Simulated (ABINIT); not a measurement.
## BaTiO3 (P4mm): changed settings of a GW run in ABINIT

Aim: change inputs of a GW run on BaTiO3 (P4mm) and see what moves.

Program: ABINIT 10.8.3. Level of theory: PBE and many-body steps on it, plane waves. Results are calculated unless marked as measured.

## Step 1: The structure

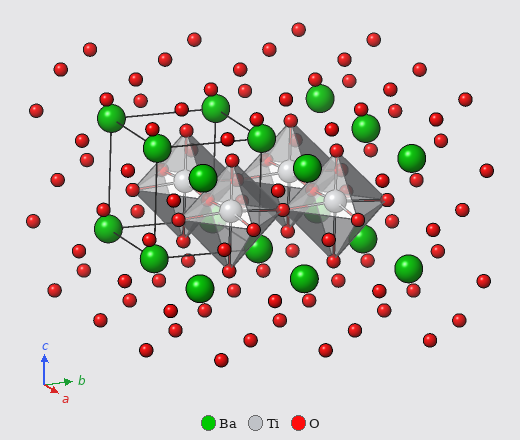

The starting structure, seen slightly off an axis (barium green, titanium light grey, oxygen red). 2×2×1 cells are drawn. Some periodic images of atoms are drawn too.

The cell and positions come from the Crystallography Open Database and are kept as given unless a step says otherwise. Spin-orbit coupling is left out unless a step names it.

## Step 2: Screening, 4×4×4 mesh, 80 bands, screening to 108.8 eV

This step: ABINIT 10.8.3; RPA screening on PBE, plane waves, norm-conserving pseudopotentials.

The RPA dielectric matrix is built and inverted for each q.

run.abi reads:

```
acell 3*1.0 Angstrom
rprim 
  3.990480000000 0.000000000000 0.000000000000
  0.000000000000 3.990480000000 0.000000000000
  0.000000000000 0.000000000000 4.023030000000
ntypat 3
znucl 56 22 8
natom 5
typat 1 2 3 3 3
xred 
  0.000000000000 0.000000000000 0.000000000000
  0.500000000000 0.500000000000 0.522000000000
  0.500000000000 0.500000000000 0.979000000000
  0.500000000000 0.000000000000 0.488000000000
  0.000000000000 0.500000000000 0.488000000000
pp_dirpath "pseudos"
pseudos "Ba.upf, Ti.upf, O.upf"
ecut 38
ngkpt 4 4 4
nshiftk 1
shiftk 0 0 0
kptopt 1
chksymbreak 0
istwfk *1
occopt 1
irdwfk 1
optdriver 3
nband 80
ecuteps 4
inclvkb 2
awtr 1
symchi 1
indata_prefix "in"
outdata_prefix "out"
tmpdata_prefix "tmp"
```

Run with:

```bash
$ OMP_NUM_THREADS=1 mpirun -n 4 abinit run.abi > log
```

What it wrote:

```text
.Version 10.8.3 of ABINIT. v10.8.2 released Aug 2026.

 Symmetries : space group P4 m m (# 99); Bravais tP (primitive tetrag.)
[... echo of the input left out ...]
== DATASET  1 ==================================================================
-   mpi_nproc: 4, omp_nthreads: 1 (-1 if OMP is not activated)

--- !DatasetInfo
iteration_state: {dtset: 1, }
dimensions: {natom: 5, nkpt: 18, mband: 80, nsppol: 1, nspinor: 1, nspden: 1, mpw: 4868, }
cutoff_energies: {ecut:  38.0, pawecutdg:  -1.0, }
electrons: {nelect:   4.00000000E+01, charge:   0.00000000E+00, occopt:   1.00000000E+00, tsmear:   1.00000000E-02, }

 SCREENING: Calculation of the susceptibility and dielectric matrices

 Based on a program developped by R.W. Godby, V. Olevano, G. Onida, and L. Reining.
 Incorporated in ABINIT by V. Olevano, G.-M. Rignanese, and M. Torrent.
.Using double precision arithmetic ; gwpc =  8

[... cell and pseudopotentials left out ...]
--------------------------------------------------------------------------------

 ==== K-mesh for the wavefunctions ====
 Number of points in the irreducible wedge :    18
[... list of points left out ...]
 Together with  8 symmetry operations and time-reversal symmetry
 yields    64 points in the full Brillouin Zone.

 ==== Q-mesh for the screening function ====
 Number of points in the irreducible wedge :    18
[... list of points left out ...]
 Together with  8 symmetry operations and time-reversal symmetry
 yields    64 points in the full Brillouin Zone.

 setmesh: FFT mesh size selected  =    27x   27x   27
          total number of points  =        19683

 vcoul_init : cutoff-mode = AUXILIARY_FUNCTION
 q-points for optical limit:   1
     1)      0.000010    0.000020    0.000030

- screening: taking advantage of time-reversal symmetry
- Maximum band index for partially occupied states nbvw = 20
- Remaining bands to be divided among processors   nbcw = 60
- Number of bands treated by each node ~15

 Number of electrons calculated from density =   40.0000; Expected =   40.0000
 average of density, n =  0.092525
 r_s =    1.3716
 omega_plasma =   29.3417 [eV]

 calculating chi0 at frequencies [eV] :
  1    0.000000E+00    0.000000E+00
  2    0.000000E+00    2.934172E+01

--------------------------------------------------------------------------------
  q-point number  1        q = ( 0.000000, 0.000000, 0.000000) [r.l.u.]
--------------------------------------------------------------------------------
[... chi0 elements left out ...]
 For q-point:  0.000010 0.000020 0.000030
  dielectric constant =   5.8021
  dielectric constant without local fields =   6.4139

  Average fulfillment of the sum rule on Im[epsilon] for q-point    1 :     52.04  [%]
[... wings left out ...]
  q-point number  2        q = ( 0.250000, 0.000000, 0.000000) [r.l.u.]
--------------------------------------------------------------------------------
[... chi0 elements left out ...]
  Average fulfillment of the sum rule on Im[epsilon] for q-point    2 :     68.00  [%]

 [... 16 further q-points ...]
```

Wall time 90 s (4 MPI ranks of Arm Neoverse V1, shared host); peak memory 1.3 GiB; 6 min of CPU time.

Numbers from this step:

```
ε∞ with local fields, on this mesh, along the program's q direction : 5.802
the same without local fields                                       : 6.414
plasma frequency                                                    : 29.34 eV
plane waves in the screening matrix                                 : 171
```

Local fields lower ε∞ by 10 %. On a Γ-centred mesh this coarse the value itself is usually too large, while a short band sum pulls it down.

## Step 3: Base

The self-energy is evaluated for the states that the input lists, and the levels follow from it, in one-shot runs by the linearised quasiparticle equation.

This step: G0W0 on PBE, plane waves, norm-conserving pseudopotentials.

run.abi, as its differences from that of step 2:

```diff
@@ -26,8 +26,17 @@
 irdwfk 1
-optdriver 3
+optdriver 4
 nband 80
+gwcalctyp 0
+ecutsigx 38
+symsigma 1
+nkptgw 2
+kptgw 
+  0.5000000000 0.5000000000 0.5000000000
+  0.0000000000 0.0000000000 0.0000000000
+bdgw 
+  18 23
+  19 23
 ecuteps 4
-inclvkb 2
-awtr 1
-symchi 1
+irdscr 1
+ppmodel 1
 indata_prefix "in"
```

What it wrote:

```text
.Version 10.8.3 of ABINIT. v10.8.2 released Aug 2026.

 Symmetries : space group P4 m m (# 99); Bravais tP (primitive tetrag.)
[... echo of the input left out ...]
== DATASET  1 ==================================================================
-   mpi_nproc: 4, omp_nthreads: 1 (-1 if OMP is not activated)

--- !DatasetInfo
iteration_state: {dtset: 1, }
dimensions: {natom: 5, nkpt: 18, mband: 80, nsppol: 1, nspinor: 1, nspden: 1, mpw: 4868, }
cutoff_energies: {ecut:  38.0, pawecutdg:  -1.0, }
electrons: {nelect:   4.00000000E+01, charge:   0.00000000E+00, occopt:   1.00000000E+00, tsmear:   1.00000000E-02, }

 SIGMA: Calculation of the GW corrections

 Based on a program developped by R.W. Godby, V. Olevano, G. Onida, and L. Reining.
 Incorporated in ABINIT by V. Olevano, G.-M. Rignanese, and M. Torrent.
.Using double precision arithmetic ; gwpc =  8

[... cell and pseudopotentials left out ...]
--------------------------------------------------------------------------------

 ==== K-mesh for the wavefunctions ====
 Number of points in the irreducible wedge :    18
[... list of points left out ...]
 Together with  8 symmetry operations and time-reversal symmetry
 yields    64 points in the full Brillouin Zone.

 ==== Q-mesh for screening function ====
 Number of points in the irreducible wedge :    18
[... list of points left out ...]
 Together with  8 symmetry operations and time-reversal symmetry
 yields    64 points in the full Brillouin Zone.

 vcoul_init : cutoff-mode = AUXILIARY_FUNCTION
 q-points for optical limit:   1
     1)      0.000010    0.000020    0.000030
 setmesh: FFT mesh size selected  =    45x   45x   45
          total number of points  =        91125

 Number of electrons calculated from density =   40.0000; Expected =   40.0000
 average of density, n =  0.092525
 r_s =    1.3716
 omega_plasma =   29.3417 [eV]

 === KS Band Gaps ===
  >>>> For spin  1
   Minimum direct gap =   2.2217 [eV], located at k-point      :   0.0000  0.0000  0.0000
   Fundamental gap    =   1.8512 [eV], Top of valence bands at :   0.5000  0.5000  0.5000
                                       Bottom of conduction at :   0.0000  0.0000  0.0000
 SIGMA fundamental parameters:
 PLASMON POLE MODEL  1
 number of plane-waves for SigmaX                 4865
 number of plane-waves for SigmaC and W            171
 number of plane-waves for wavefunctions          4865
 number of bands                                    80
 number of independent spin polarizations            1
 number of spinorial components                      1
 number of k-points in IBZ                          18
 number of q-points in IBZ                          18
 number of symmetry operations                       8
 number of k-points in BZ                           64
 number of q-points in BZ                           64
 number of frequencies for dSigma/dE                 9
 frequency step for dSigma/dE [eV]                0.25
 number of omega for Sigma on real axis              0
 max omega for Sigma on real axis  [eV]           0.00
 zcut for avoiding poles [eV]                     0.10

 EPSILON^-1 parameters (SCR file):
 dimension of the eps^-1 matrix on file            171
 dimension of the eps^-1 matrix used               171
 number of plane-waves for wavefunctions          4865
 number of bands                                    80
 number of q-points in IBZ                          18
 number of frequencies                               2
 number of real frequencies                          1
 number of imag frequencies                          1

 matrix elements of self-energy operator (all in [eV])

 Perturbative Calculation

--- !SelfEnergy_ee
iteration_state: {dtset: 1, }
kpoint     : [   0.500,    0.500,    0.500, ]
spin       : 1
KS_gap     :    4.248
QP_gap     :    6.174
Delta_QP_KS:    1.926
data: !SigmaeeData |
     Band     E0 <VxcDFT>   SigX SigC(E0)      Z dSigC/dE  Sig(E)    E-E0       E
       18   6.542 -19.963 -24.993   5.215   0.767  -0.304 -19.821   0.142   6.684
       19   6.542 -19.963 -24.993   5.215   0.767  -0.304 -19.821   0.142   6.684
       20   6.718 -20.008 -25.051   5.269   0.766  -0.306 -19.835   0.173   6.890
       21  10.965 -21.853 -13.090  -5.950   0.746  -0.340 -19.754   2.099  13.064
       22  10.977 -21.854 -13.211  -5.798   0.749  -0.335 -19.723   2.131  13.108
       23  10.977 -21.854 -13.211  -5.798   0.749  -0.335 -19.723   2.131  13.108

--- !SelfEnergy_ee
iteration_state: {dtset: 1, }
kpoint     : [   0.000,    0.000,    0.000, ]
spin       : 1
KS_gap     :    2.222
QP_gap     :    3.811
Delta_QP_KS:    1.589
data: !SigmaeeData |
     Band     E0 <VxcDFT>   SigX SigC(E0)      Z dSigC/dE  Sig(E)    E-E0       E
       19   6.347 -20.006 -24.534   4.739   0.772  -0.296 -19.843   0.162   6.510
       20   6.347 -20.006 -24.534   4.739   0.772  -0.296 -19.843   0.162   6.510
       21   8.569 -18.775 -11.365  -5.173   0.783  -0.277 -17.023   1.752  10.321
       22   8.936 -19.060 -12.059  -4.737   0.782  -0.279 -17.290   1.770  10.707
       23   8.936 -19.060 -12.059  -4.737   0.782  -0.279 -17.290   1.770  10.707

== END DATASET(S) ==============================================================
================================================================================

 -outvars: echo values of variables after computation  --------
           etotal      0.0000000000E+00
            nband          80
             nkpt          18
          spgroup          99
 [... the other variables as echoed above ...]

 Calculation completed.
```

Wall time 11 s (4 MPI ranks); peak memory 1 GiB; 45 s of CPU time.

This step gave:

| Property | Result |
| --- | --- |
| G0W0 gap on the points computed | 3.431 eV |
| starting gap on the mesh | 1.851 eV |
| k of the valence top | 0.5, 0.5, 0.5 |
| k of the conduction bottom | 0, 0, 0 |
| Z at the valence top | 0.766 |
| Z at the conduction bottom | 0.783 |
| least direct G0W0 gap on the computed points | 3.811 eV |

The gap on the mesh goes from 1.85 eV to 3.43 eV, a correction of +1.58 eV.

## Step 4: Scissors in G

run.abi, as its differences from that of step 3:

```diff
@@ -41,2 +41,3 @@
 ppmodel 1
+mbpt_sciss 0.5 eV
 indata_prefix "in"
```

What it wrote:

```text
.Version 10.8.3 of ABINIT. v10.8.2 released Aug 2026.

 Symmetries : space group P4 m m (# 99); Bravais tP (primitive tetrag.)
[... echo of the input left out ...]
== DATASET  1 ==================================================================
-   mpi_nproc: 4, omp_nthreads: 1 (-1 if OMP is not activated)

--- !DatasetInfo
iteration_state: {dtset: 1, }
dimensions: {natom: 5, nkpt: 18, mband: 80, nsppol: 1, nspinor: 1, nspden: 1, mpw: 4868, }
cutoff_energies: {ecut:  38.0, pawecutdg:  -1.0, }
electrons: {nelect:   4.00000000E+01, charge:   0.00000000E+00, occopt:   1.00000000E+00, tsmear:   1.00000000E-02, }

 SIGMA: Calculation of the GW corrections

 Based on a program developped by R.W. Godby, V. Olevano, G. Onida, and L. Reining.
 Incorporated in ABINIT by V. Olevano, G.-M. Rignanese, and M. Torrent.
.Using double precision arithmetic ; gwpc =  8

[... cell and pseudopotentials left out ...]
--------------------------------------------------------------------------------

 ==== K-mesh for the wavefunctions ====
 Number of points in the irreducible wedge :    18
[... list of points left out ...]
 Together with  8 symmetry operations and time-reversal symmetry
 yields    64 points in the full Brillouin Zone.

 ==== Q-mesh for screening function ====
 Number of points in the irreducible wedge :    18
[... list of points left out ...]
 Together with  8 symmetry operations and time-reversal symmetry
 yields    64 points in the full Brillouin Zone.

 vcoul_init : cutoff-mode = AUXILIARY_FUNCTION
 q-points for optical limit:   1
     1)      0.000010    0.000020    0.000030
 setmesh: FFT mesh size selected  =    45x   45x   45
          total number of points  =        91125

 Number of electrons calculated from density =   40.0000; Expected =   40.0000
[...]
max omega for Sigma on real axis  [eV]           0.00
 zcut for avoiding poles [eV]                     0.10
 scissor energy [eV]                              0.50

 EPSILON^-1 parameters (SCR file):
 dimension of the eps^-1 matrix on file            171
 dimension of the eps^-1 matrix used               171
 number of plane-waves for wavefunctions          4865
 number of bands                                    80
 number of q-points in IBZ                          18
 number of frequencies                               2
 number of real frequencies                          1
 number of imag frequencies                          1

 matrix elements of self-energy operator (all in [eV])

 Perturbative Calculation

--- !SelfEnergy_ee
iteration_state: {dtset: 1, }
kpoint     : [   0.500,    0.500,    0.500, ]
spin       : 1
KS_gap     :    4.248
QP_gap     :    6.272
Delta_QP_KS:    2.024
data: !SigmaeeData |
     Band     E0 <VxcDFT>   SigX SigC(E0)      Z dSigC/dE  Sig(E)    E-E0       E
       18   6.542 -19.963 -24.993   5.237   0.767  -0.303 -19.805   0.158   6.700
       19   6.542 -19.963 -24.993   5.237   0.767  -0.303 -19.805   0.158   6.700
       20   6.718 -20.008 -25.051   5.290   0.767  -0.305 -19.819   0.189   6.907
[...]
--- !SelfEnergy_ee
iteration_state: {dtset: 1, }
kpoint     : [   0.000,    0.000,    0.000, ]
spin       : 1
KS_gap     :    2.222
QP_gap     :    3.888
Delta_QP_KS:    1.667
data: !SigmaeeData |
     Band     E0 <VxcDFT>   SigX SigC(E0)      Z dSigC/dE  Sig(E)    E-E0       E
[...]
22   8.936 -19.060 -12.059  -4.758   0.782  -0.278 -17.196   1.864  10.800
       23   8.936 -19.060 -12.059  -4.758   0.782  -0.278 -17.196   1.864  10.800

== END DATASET(S) ==============================================================
================================================================================

 -outvars: echo values of variables after computation  --------
           etotal      0.0000000000E+00
            nband          80
             nkpt          18
          spgroup          99
 [... the other variables as echoed above ...]

 Calculation completed.
```

Run time: 11 s. Hardware: 4 MPI ranks; peak memory 1 GiB; 45 s of CPU time.

This step gave:

* G0W0 gap on the points computed: 3.51 eV
* starting gap on the mesh: 1.851 eV
* k of the valence top: 0.5, 0.5, 0.5
* k of the conduction bottom: 0, 0, 0
* Z at the valence top: 0.767
* Z at the conduction bottom: 0.784
* least direct G0W0 gap on the computed points: 3.889 eV

## Step 5: Smaller part of the screening matrix

run.abi, as its differences from that of step 4:

```diff
@@ -38,6 +38,5 @@
   19 23
-ecuteps 4
+ecuteps 1
 irdscr 1
 ppmodel 1
-mbpt_sciss 0.5 eV
 indata_prefix "in"
```

What it wrote:

```text
.Version 10.8.3 of ABINIT. v10.8.2 released Aug 2026.

 Symmetries : space group P4 m m (# 99); Bravais tP (primitive tetrag.)
[... echo of the input left out ...]
== DATASET  1 ==================================================================
-   mpi_nproc: 4, omp_nthreads: 1 (-1 if OMP is not activated)

--- !DatasetInfo
iteration_state: {dtset: 1, }
dimensions: {natom: 5, nkpt: 18, mband: 80, nsppol: 1, nspinor: 1, nspden: 1, mpw: 4868, }
cutoff_energies: {ecut:  38.0, pawecutdg:  -1.0, }
electrons: {nelect:   4.00000000E+01, charge:   0.00000000E+00, occopt:   1.00000000E+00, tsmear:   1.00000000E-02, }

 SIGMA: Calculation of the GW corrections

 Based on a program developped by R.W. Godby, V. Olevano, G. Onida, and L. Reining.
 Incorporated in ABINIT by V. Olevano, G.-M. Rignanese, and M. Torrent.
.Using double precision arithmetic ; gwpc =  8

[... cell and pseudopotentials left out ...]
--------------------------------------------------------------------------------

 ==== K-mesh for the wavefunctions ====
 Number of points in the irreducible wedge :    18
[... list of points left out ...]
 Together with  8 symmetry operations and time-reversal symmetry
 yields    64 points in the full Brillouin Zone.

 ==== Q-mesh for screening function ====
 Number of points in the irreducible wedge :    18
[... list of points left out ...]
 Together with  8 symmetry operations and time-reversal symmetry
 yields    64 points in the full Brillouin Zone.

 vcoul_init : cutoff-mode = AUXILIARY_FUNCTION
 q-points for optical limit:   1
     1)      0.000010    0.000020    0.000030
 setmesh: FFT mesh size selected  =    45x   45x   45
          total number of points  =        91125

 Number of electrons calculated from density =   40.0000; Expected =   40.0000
[...]
number of omega for Sigma on real axis              0
 max omega for Sigma on real axis  [eV]           0.00
 zcut for avoiding poles [eV]                     0.10

 EPSILON^-1 parameters (SCR file):
 dimension of the eps^-1 matrix on file            171
 dimension of the eps^-1 matrix used                19
 number of plane-waves for wavefunctions          4865
 number of bands                                    80
 number of q-points in IBZ                          18
 number of frequencies                               2
 number of real frequencies                          1
 number of imag frequencies                          1

 matrix elements of self-energy operator (all in [eV])

 Perturbative Calculation

--- !SelfEnergy_ee
iteration_state: {dtset: 1, }
kpoint     : [   0.500,    0.500,    0.500, ]
spin       : 1
KS_gap     :    4.248
QP_gap     :    7.830
Delta_QP_KS:    3.582
data: !SigmaeeData |
     Band     E0 <VxcDFT>   SigX SigC(E0)      Z dSigC/dE  Sig(E)    E-E0       E
       18   6.542 -19.963 -24.993   4.101   0.822  -0.217 -20.727  -0.764   5.778
       19   6.542 -19.963 -24.993   4.101   0.822  -0.217 -20.727  -0.764   5.778
       20   6.718 -20.008 -25.051   4.128   0.822  -0.217 -20.759  -0.752   5.966
[...]
--- !SelfEnergy_ee
iteration_state: {dtset: 1, }
kpoint     : [   0.000,    0.000,    0.000, ]
spin       : 1
KS_gap     :    2.222
QP_gap     :    5.250
Delta_QP_KS:    3.028
data: !SigmaeeData |
     Band     E0 <VxcDFT>   SigX SigC(E0)      Z dSigC/dE  Sig(E)    E-E0       E
[...]
22   8.936 -19.060 -12.059  -4.194   0.816  -0.226 -16.770   2.290  11.227
       23   8.936 -19.060 -12.059  -4.194   0.816  -0.226 -16.770   2.290  11.227

== END DATASET(S) ==============================================================
================================================================================

 -outvars: echo values of variables after computation  --------
           etotal      0.0000000000E+00
            nband          80
             nkpt          18
          spgroup          99
 [... the other variables as echoed above ...]

 Calculation completed.
```

Run time: 5.8 s. Hardware: 4 MPI ranks; peak memory 0.31 GiB.

This step gave:

```yaml
g0w0_gap_on_the_points_computed: 5.042 eV
starting_gap_on_the_mesh: 1.851 eV
k_of_the_valence_top: 0.5, 0.5, 0.5
k_of_the_conduction_bottom: 0, 0, 0
z_at_the_valence_top: 0.822
z_at_the_conduction_bottom: 0.815
least_direct_g0w0_gap_on_the_computed_points: 5.250 eV
```

(Continued in part 2 of 2.)

[Paths, hosts, dates, memory and timing lines, banners, echoed tables and standing remarks are left out of the program output.]

[Logs are printed without paths, hosts, clocks, repeated set-up lines and the standing remarks that a program may print on its own settings, such as how far it seeks lower states.]

[Runs of the session that timed out or met a known fault of the program may be left out.]

[Hosts, paths, dates, database ids (printed as entryN), source tags and the programs' standing remarks are cut or masked in the printed files.]

[G0W0 gaps are taken among the corrected bands and points alone; a level outside them can change the order at an edge.]

[Where the unnamed code stands beside ABINIT at settings called matched, ABINIT's density can come from a denser mesh and the files from another edition; pairs whose starting gaps differed by over 0.03 eV were left out, so agreement reads better than it is.]
